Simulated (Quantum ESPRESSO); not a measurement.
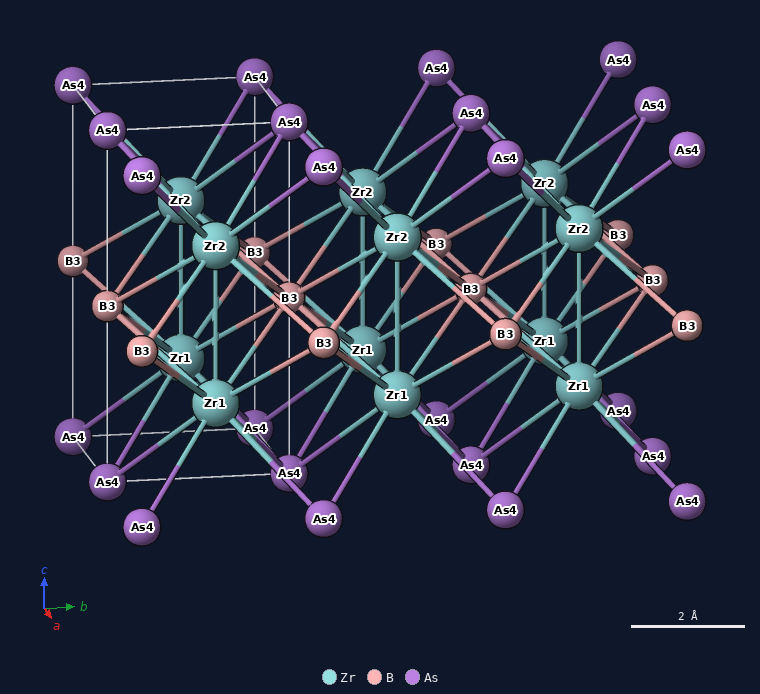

*The input geometry (ball-and-stick view of the cell of the calculation, repeated 2 × 3 × 1, seen slightly off an axis; atoms are numbered from 1 in the order of the input). An atom can appear more than once, as a periodic image.*

**Run report: Zr$_{2}$BAs, projected density-of-states run (part 1 of 3)**

Zr$_{2}$BAs (P4/mmm, 4 atoms in the cell), computed with Kohn-Sham DFT of a periodic cell, PBE with D3(BJ), GBRV 1.5 PBE, no spin polarisation (Quantum ESPRESSO 7.5).

The structure was made by swapping elements on the sites of another compound; it need not be a known phase.

The input
```
&CONTROL
  calculation = 'scf'
  prefix = 'pwscf'
  outdir = './tmp'
  pseudo_dir = './pseudo'
  tprnfor = .true.
  tstress = .true.
  disk_io = 'low'
/
&SYSTEM
  ibrav = 0
  nat = 4
  ntyp = 3
  ecutwfc = 45
  ecutrho = 360
  nbnd = 24
  occupations = 'smearing'
  smearing = 'gaussian'
  degauss = 0.00367493
  vdw_corr = 'grimme-d3'
  dftd3_version = 4
/
&ELECTRONS
  conv_thr = 8d-10
  electron_maxstep = 120
  mixing_beta = 0.2
  startingwfc = 'random'
/
ATOMIC_SPECIES
Zr    91.2240 zr_pbe_v1.uspp.F.UPF
B     10.8100 b_pbe_v1.4.uspp.F.UPF
As    74.9216 as_pbe_v1.uspp.F.UPF
CELL_PARAMETERS bohr
   6.2267123605    0.0000000000    0.0000000000
   0.0000000000    6.2267123605    0.0000000000
   0.0000000000    0.0000000000   12.2143538059
ATOMIC_POSITIONS bohr
Zr     3.1133561802    3.1133561802    3.3687816836
Zr     3.1133561802    3.1133561802    8.8455721223
B      0.0000000000    0.0000000000    6.1071769030
As     0.0000000000    0.0000000000    0.0000000000
K_POINTS automatic
8 8 4 0 0 0
```

File pp_density.in
```
&INPUTPP
  prefix = 'pwscf'
  outdir = './tmp'
  filplot = 'density.dat'
  plot_num = 0
/
&PLOT
  nfile = 1
  filepp(1) = 'density.dat'
  iflag = 3
  output_format = 6
  fileout = 'density.cube'
/
```

File pp_potential.in
```
&INPUTPP
  prefix = 'pwscf'
  outdir = './tmp'
  filplot = 'potential.dat'
  plot_num = 11
/
&PLOT
  nfile = 1
  filepp(1) = 'potential.dat'
  iflag = 3
  output_format = 6
  fileout = 'potential.cube'
/
```

File nscf.in
```
&CONTROL
  calculation = 'nscf'
  prefix = 'pwscf'
  outdir = './tmp'
  pseudo_dir = './pseudo'
  disk_io = 'low'
/
&SYSTEM
  ibrav = 0
  nat = 4
  ntyp = 3
  ecutwfc = 45
  ecutrho = 360
  nbnd = 24
  occupations = 'tetrahedra_opt'
  vdw_corr = 'grimme-d3'
  dftd3_version = 4
/
&ELECTRONS
  conv_thr = 1d-08
  electron_maxstep = 120
  mixing_beta = 0.2
  startingwfc = 'random'
/
ATOMIC_SPECIES
Zr    91.2240 zr_pbe_v1.uspp.F.UPF
B     10.8100 b_pbe_v1.4.uspp.F.UPF
As    74.9216 as_pbe_v1.uspp.F.UPF
CELL_PARAMETERS bohr
   6.2267123605    0.0000000000    0.0000000000
   0.0000000000    6.2267123605    0.0000000000
   0.0000000000    0.0000000000   12.2143538059
ATOMIC_POSITIONS bohr
Zr     3.1133561802    3.1133561802    3.3687816836
Zr     3.1133561802    3.1133561802    8.8455721223
B      0.0000000000    0.0000000000    6.1071769030
As     0.0000000000    0.0000000000    0.0000000000
K_POINTS automatic
12 12 6 0 0 0
```

File projwfc.in
```
&PROJWFC
  prefix = 'pwscf'
  outdir = './tmp'
  filpdos = 'p'
  Emin = -2
  Emax = 23
  DeltaE = 0.05
/
```

Run on 1 thread of Intel Xeon (Sapphire Rapids), 16 GiB of memory available, shared host.

Command:
```bash
OMP_NUM_THREADS=1 pw.x -in pw.in > pw.out
OMP_NUM_THREADS=1 pp.x -in pp_density.in > pp_density.out
OMP_NUM_THREADS=1 pp.x -in pp_potential.in > pp_potential.out
OMP_NUM_THREADS=1 pw.x -in nscf.in > nscf.out
OMP_NUM_THREADS=1 projwfc.x -in projwfc.in > projwfc.out
```

What the program printed
```
This program is part of the open-source Quantum ESPRESSO suite
     for quantum simulation of materials; please cite
         "P. Giannozzi et al., J. Phys.:Condens. Matter 21 395502 (2009);
         "P. Giannozzi et al., J. Phys.:Condens. Matter 29 465901 (2017);
         "P. Giannozzi et al., J. Chem. Phys. 152 154105 (2020);
          URL
     in publications or presentations arising from this work. More details at

     Message from routine setup:
     using ibrav=0 with symmetry is DISCOURAGED, use correct ibrav instead

     G-vector sticks info
     --------------------
     sticks:   dense  smooth     PW     G-vecs:    dense   smooth      PW
     Sum        1109     553    177                54549    19381    3365

     Using Slab Decomposition

     bravais-lattice index     =            0
     lattice parameter (alat)  =       6.2267  a.u.
     unit-cell volume          =     473.5743 (a.u.)^3
     number of atoms/cell      =            4
     number of atomic types    =            3
     number of electrons       =        32.00
     number of Kohn-Sham states=           24
     kinetic-energy cutoff     =      45.0000  Ry
     charge density cutoff     =     360.0000  Ry
     scf convergence threshold =      8.0E-10
     mixing beta               =       0.2000
     number of iterations used =            8  plain     mixing
     Exchange-correlation= SLA  PW   PBE  PBE
                           (   1   4   3   4   0   0   0)

     celldm(1)=   6.226712  celldm(2)=   0.000000  celldm(3)=   0.000000
     celldm(4)=   0.000000  celldm(5)=   0.000000  celldm(6)=   0.000000

     crystal axes: (cart. coord. in units of alat)
               a(1) = (   1.000000   0.000000   0.000000 )
               a(2) = (   0.000000   1.000000   0.000000 )
               a(3) = (   0.000000   0.000000   1.961606 )

     reciprocal axes: (cart. coord. in units 2 pi/alat)
               b(1) = (  1.000000  0.000000  0.000000 )
               b(2) = (  0.000000  1.000000  0.000000 )
               b(3) = (  0.000000  0.000000  0.509786 )

     PseudoPot. # 1 for Zr read from file:
     zr_pbe_v1.uspp.F.UPF
     Pseudo is Ultrasoft + core correction, Zval = 12.0
     Generated by new atomic code, or converted to UPF format
     Using radial grid of  887 points,  6 beta functions with:
                l(1) =   0
                l(2) =   0
                l(3) =   1
                l(4) =   1
                l(5) =   2
                l(6) =   2
     Q(r) pseudized with  6 coefficients,  rinner =    1.200   1.200   1.200
                                                       1.200   1.200

     PseudoPot. # 2 for B  read from file:
     b_pbe_v1.4.uspp.F.UPF
     Pseudo is Ultrasoft + core correction, Zval =  3.0
     Generated by new atomic code, or converted to UPF format
     Using radial grid of  781 points,  4 beta functions with:
                l(1) =   0
                l(2) =   0
                l(3) =   1
                l(4) =   1
     Q(r) pseudized with  8 coefficients,  rinner =    1.100   1.100   1.100

     PseudoPot. # 3 for As read from file:
     as_pbe_v1.uspp.F.UPF
     Pseudo is Ultrasoft + core correction, Zval =  5.0
     Generated by new atomic code, or converted to UPF format
     Using radial grid of  875 points,  6 beta functions with:
                l(1) =   0
                l(2) =   0
                l(3) =   1
                l(4) =   1
                l(5) =   2
                l(6) =   2
     Q(r) pseudized with  8 coefficients,  rinner =    1.300   1.300   1.300
                                                       1.300   1.300

     atomic species   valence    mass     pseudopotential
     Zr               12.00    91.22400     Zr( 1.00)
     B                 3.00    10.81000     B ( 1.00)
     As                5.00    74.92160     As( 1.00)

     16 Sym. Ops., with inversion, found

   Cartesian axes

     site n.     atom                  positions (alat units)
         1        Zr     tau(   1) = (   0.5000000   0.5000000   0.5410209  )
         2        Zr     tau(   2) = (   0.5000000   0.5000000   1.4205847  )
         3        B      tau(   3) = (   0.0000000   0.0000000   0.9808028  )
         4        As     tau(   4) = (   0.0000000   0.0000000   0.0000000  )

     --------------------------------------------
     DFT-D3 Dispersion Correction (3-body terms):
     --------------------------------------------
       Reference C6 values for interpolation:

         atom   Coordination number   C6
         B          0.000           214.36
         B          0.971           150.74
         B          1.944           106.23
         B          2.913            62.89
         B          4.586            56.06
         As         0.000           525.90
         As         0.989           508.38
         As         1.979           482.50
         As         2.971           448.57
         Zr         0.000          3645.44
         Zr         1.935          1137.36
         Zr         3.911           917.38

       Values used:

         atom   Coordination number  R0_AB[au]  C6      C8
         Zr        12.258            3.836    917.38 152111.45
         Zr        12.258            3.836    917.38 152111.45
         B          5.617            3.039     56.06   2233.91
         As         8.544            3.461    448.57  34550.01

         Molecular C6 ( Ry / a.u.^6 ) =      7941.94

     number of k points=    45  Gaussian smearing, width (Ry)=  0.0037
                       cart. coord. in units 2pi/alat
        k(    1) = (   0.0000000   0.0000000   0.0000000), wk =   0.0078125
        k(    2) = (   0.0000000   0.0000000   0.1274466), wk =   0.0156250
        k(    3) = (   0.0000000   0.0000000  -0.2548932), wk =   0.0078125
        k(    4) = (   0.0000000   0.1250000   0.0000000), wk =   0.0312500
        k(    5) = (   0.0000000   0.1250000   0.1274466), wk =   0.0625000
        k(    6) = (   0.0000000   0.1250000  -0.2548932), wk =   0.0312500
        k(    7) = (   0.0000000   0.2500000   0.0000000), wk =   0.0312500
        k(    8) = (   0.0000000   0.2500000   0.1274466), wk =   0.0625000
        k(    9) = (   0.0000000   0.2500000  -0.2548932), wk =   0.0312500
        k(   10) = (   0.0000000   0.3750000   0.0000000), wk =   0.0312500
        k(   11) = (   0.0000000   0.3750000   0.1274466), wk =   0.0625000
        k(   12) = (   0.0000000   0.3750000  -0.2548932), wk =   0.0312500
        k(   13) = (   0.0000000  -0.5000000   0.0000000), wk =   0.0156250
        k(   14) = (   0.0000000  -0.5000000   0.1274466), wk =   0.0312500
        k(   15) = (   0.0000000  -0.5000000  -0.2548932), wk =   0.0156250
        k(   16) = (   0.1250000   0.1250000   0.0000000), wk =   0.0312500
        k(   17) = (   0.1250000   0.1250000   0.1274466), wk =   0.0625000
        k(   18) = (   0.1250000   0.1250000  -0.2548932), wk =   0.0312500
        k(   19) = (   0.1250000   0.2500000   0.0000000), wk =   0.0625000
        k(   20) = (   0.1250000   0.2500000   0.1274466), wk =   0.1250000
        k(   21) = (   0.1250000   0.2500000  -0.2548932), wk =   0.0625000
        k(   22) = (   0.1250000   0.3750000   0.0000000), wk =   0.0625000
        k(   23) = (   0.1250000   0.3750000   0.1274466), wk =   0.1250000
        k(   24) = (   0.1250000   0.3750000  -0.2548932), wk =   0.0625000
        k(   25) = (   0.1250000  -0.5000000   0.0000000), wk =   0.0312500
        k(   26) = (   0.1250000  -0.5000000   0.1274466), wk =   0.0625000
        k(   27) = (   0.1250000  -0.5000000  -0.2548932), wk =   0.0312500
        k(   28) = (   0.2500000   0.2500000   0.0000000), wk =   0.0312500
        k(   29) = (   0.2500000   0.2500000   0.1274466), wk =   0.0625000
        k(   30) = (   0.2500000   0.2500000  -0.2548932), wk =   0.0312500
        k(   31) = (   0.2500000   0.3750000   0.0000000), wk =   0.0625000
        k(   32) = (   0.2500000   0.3750000   0.1274466), wk =   0.1250000
        k(   33) = (   0.2500000   0.3750000  -0.2548932), wk =   0.0625000
        k(   34) = (   0.2500000  -0.5000000   0.0000000), wk =   0.0312500
        k(   35) = (   0.2500000  -0.5000000   0.1274466), wk =   0.0625000
        k(   36) = (   0.2500000  -0.5000000  -0.2548932), wk =   0.0312500
        k(   37) = (   0.3750000   0.3750000   0.0000000), wk =   0.0312500
        k(   38) = (   0.3750000   0.3750000   0.1274466), wk =   0.0625000
        k(   39) = (   0.3750000   0.3750000  -0.2548932), wk =   0.0312500
        k(   40) = (   0.3750000  -0.5000000   0.0000000), wk =   0.0312500
        k(   41) = (   0.3750000  -0.5000000   0.1274466), wk =   0.0625000
        k(   42) = (   0.3750000  -0.5000000  -0.2548932), wk =   0.0312500
        k(   43) = (  -0.5000000  -0.5000000   0.0000000), wk =   0.0078125
        k(   44) = (  -0.5000000  -0.5000000   0.1274466), wk =   0.0156250
        k(   45) = (  -0.5000000  -0.5000000  -0.2548932), wk =   0.0078125

     Dense  grid:    54549 G-vectors     FFT dimensions: (  40,  40,  75)

     Smooth grid:    19381 G-vectors     FFT dimensions: (  27,  27,  54)

     Initial potential from superposition of free atoms

     starting charge      31.9952, renormalised to      32.0000

     negative rho (up, down):  1.222E-01 0.000E+00
     Starting wfcs are random

     Self-consistent Calculation

     iteration #  1     ecut=    45.00 Ry     beta= 0.20
     Davidson diagonalization with overlap
     ethr =  1.00E-02,  avg # of iterations =  9.8

     negative rho (up, down):  1.245E-01 0.000E+00

     total energy              =    -245.01651719 Ry
     estimated scf accuracy    <       0.56498824 Ry

     iteration #  2     ecut=    45.00 Ry     beta= 0.20
     Davidson diagonalization with overlap
     ethr =  1.77E-03,  avg # of iterations =  2.0

     negative rho (up, down):  1.249E-01 0.000E+00

     total energy              =    -245.13057899 Ry
     estimated scf accuracy    <       0.09790730 Ry

     iteration #  3     ecut=    45.00 Ry     beta= 0.20
     Davidson diagonalization with overlap
     ethr =  3.06E-04,  avg # of iterations =  2.9

     negative rho (up, down):  1.252E-01 0.000E+00

     total energy              =    -245.14223755 Ry
     estimated scf accuracy    <       0.00709111 Ry

     iteration #  4     ecut=    45.00 Ry     beta= 0.20
     Davidson diagonalization with overlap
     c_bands:  1 eigenvalues not converged
     ethr =  2.22E-05,  avg # of iterations =  8.0

     negative rho (up, down):  1.244E-01 0.000E+00

     total energy              =    -245.14311329 Ry
     estimated scf accuracy    <       0.00370394 Ry

     iteration #  5     ecut=    45.00 Ry     beta= 0.20
     Davidson diagonalization with overlap
     ethr =  1.16E-05,  avg # of iterations =  3.4

     negative rho (up, down):  1.243E-01 0.000E+00

     total energy              =    -245.14383429 Ry
     estimated scf accuracy    <       0.01819634 Ry

     iteration #  6     ecut=    45.00 Ry     beta= 0.20
     Davidson diagonalization with overlap
     ethr =  1.16E-05,  avg # of iterations =  2.1

     negative rho (up, down):  1.242E-01 0.000E+00

     total energy              =    -245.14434291 Ry
     estimated scf accuracy    <       0.00238465 Ry

     iteration #  7     ecut=    45.00 Ry     beta= 0.20
     Davidson diagonalization with overlap
     ethr =  7.45E-06,  avg # of iterations =  2.0

     negative rho (up, down):  1.240E-01 0.000E+00

     total energy              =    -245.14450255 Ry
     estimated scf accuracy    <       0.00023543 Ry

     iteration #  8     ecut=    45.00 Ry     beta= 0.20
     Davidson diagonalization with overlap
     ethr =  7.36E-07,  avg # of iterations =  3.6

     negative rho (up, down):  1.239E-01 0.000E+00

     total energy              =    -245.14454926 Ry
     estimated scf accuracy    <       0.00013951 Ry

     iteration #  9     ecut=    45.00 Ry     beta= 0.20
     Davidson diagonalization with overlap
     ethr =  4.36E-07,  avg # of iterations =  1.5

     negative rho (up, down):  1.239E-01 0.000E+00

     total energy              =    -245.14456891 Ry
     estimated scf accuracy    <       0.00000423 Ry

     iteration # 10     ecut=    45.00 Ry     beta= 0.20
     Davidson diagonalization with overlap
     ethr =  1.32E-08,  avg # of iterations =  4.7

     negative rho (up, down):  1.238E-01 0.000E+00

     total energy              =    -245.14457102 Ry
     estimated scf accuracy    <       0.00000944 Ry

     iteration # 11     ecut=    45.00 Ry     beta= 0.20
     Davidson diagonalization with overlap
     ethr =  1.32E-08,  avg # of iterations =  2.0

     negative rho (up, down):  1.238E-01 0.000E+00

     total energy              =    -245.14457189 Ry
     estimated scf accuracy    <       0.00000016 Ry

     iteration # 12     ecut=    45.00 Ry     beta= 0.20
     Davidson diagonalization with overlap
     ethr =  5.05E-10,  avg # of iterations =  2.4

     negative rho (up, down):  1.238E-01 0.000E+00

     total energy              =    -245.14457180 Ry
     estimated scf accuracy    <       0.00000045 Ry

     iteration # 13     ecut=    45.00 Ry     beta= 0.20
     Davidson diagonalization with overlap
     ethr =  5.05E-10,  avg # of iterations =  2.3

     negative rho (up, down):  1.238E-01 0.000E+00

     total energy              =    -245.14457188 Ry
     estimated scf accuracy    <       0.00000002 Ry

     iteration # 14     ecut=    45.00 Ry     beta= 0.20
     Davidson diagonalization with overlap
     ethr =  4.71E-11,  avg # of iterations =  3.0

     negative rho (up, down):  1.238E-01 0.000E+00

     total energy              =    -245.14457188 Ry
     estimated scf accuracy    <       0.00000002 Ry

     iteration # 15     ecut=    45.00 Ry     beta= 0.20
     Davidson diagonalization with overlap
     ethr =  4.71E-11,  avg # of iterations =  1.3

     negative rho (up, down):  1.238E-01 0.000E+00

     End of self-consistent calculation

          k = 0.0000 0.0000 0.0000 (  2427 PWs)   bands (ev):

   -36.1243 -36.0446 -14.5538 -13.9597 -13.9597 -13.8815 -13.8815 -13.8285
     0.6431   5.6810   7.2449  11.2686  11.3434  11.8837  11.8837  12.2843
    14.0725  14.1097  14.1097  16.1004  16.3093  16.3093  16.5285  18.1628

          k = 0.0000 0.0000 0.1274 (  2426 PWs)   bands (ev):

   -36.1211 -36.0480 -14.5030 -13.9548 -13.9548 -13.8865 -13.8865 -13.8859
     0.7104   5.1072   8.2517  11.1522  11.3818  12.0939  12.0939  12.1134
    13.6054  13.6054  13.6221  16.1444  16.4775  16.8415  16.8429  16.8429

          k = 0.0000 0.0000-0.2549 (  2426 PWs)   bands (ev):

   -36.1174 -36.0517 -14.4406 -13.9550 -13.9490 -13.9490 -13.8923 -13.8923
     0.7818   4.7342   9.9153   9.9164  11.5974  11.8424  12.5220  12.5220
    12.9582  12.9582  13.5923  15.7976  16.2087  16.4062  17.5769  17.5769

          k = 0.0000 0.1250 0.0000 (  2427 PWs)   bands (ev):

   -36.1192 -36.0397 -14.5432 -14.0266 -13.9534 -13.9426 -13.8761 -13.8223
     0.8094   5.7542   7.5067  10.7159  11.3333  11.8309  12.0568  12.4436
    13.5919  13.7444  13.9463  16.0617  16.4095  16.6734  16.6849  18.0663

          k = 0.0000 0.1250 0.1274 (  2427 PWs)   bands (ev):

   -36.1159 -36.0430 -14.4932 -14.0209 -13.9490 -13.9487 -13.8810 -13.8780
     0.8678   5.2787   8.3976  10.8448  11.2222  11.6738  12.2448  12.5310
    12.8623  13.3870  14.3262  15.7053  16.1077  16.6156  17.0515  17.5013

          k = 0.0000 0.1250-0.2549 (  2430 PWs)   bands (ev):

   -36.1124 -36.0467 -14.4321 -14.0138 -13.9626 -13.9431 -13.9392 -13.8866
     0.9294   4.9510   9.8339  10.1315  11.0377  11.4775  12.5945  12.6930
    12.7242  13.0017  14.0930  15.5056  16.0040  16.2318  17.1528  17.2894

          k = 0.0000 0.2500 0.0000 (  2427 PWs)   bands (ev):

   -36.1068 -36.0278 -14.5173 -14.1846 -14.0871 -13.9382 -13.8633 -13.8076
     1.2497   5.9444   8.2117   9.3186  11.0361  11.8760  12.4835  12.5298
    12.8861  13.3680  14.5549  15.2882  16.5077  17.1647  17.3015  17.3273

          k = 0.0000 0.2500 0.1274 (  2421 PWs)   bands (ev):

   -36.1036 -36.0311 -14.4695 -14.1770 -14.0952 -13.9339 -13.8677 -13.8610
     1.2866   5.7149   8.7262   9.4347  10.9511  11.5689  12.5930  12.5959
    12.9424  13.1433  14.9013  15.0449  15.8849  16.5841  17.0204  17.5275

          k = 0.0000 0.2500-0.2549 (  2416 PWs)   bands (ev):

   -36.1000 -36.0347 -14.4114 -14.1671 -14.1060 -13.9289 -13.9244 -13.8728
     1.3244   5.5271   9.3942   9.5667  10.7983  10.9866  12.7284  12.7449
    13.0051  13.1837  14.8095  14.9286  15.4806  16.3043  16.8419  16.8521

          k = 0.0000 0.3750 0.0000 (  2414 PWs)   bands (ev):
```

Time and hardware: the Quantum ESPRESSO run behind this (4 atoms in its input) took 3 min of wall time on one thread of Intel Xeon Platinum 8488C (Sapphire Rapids). The machine was shared with other jobs.
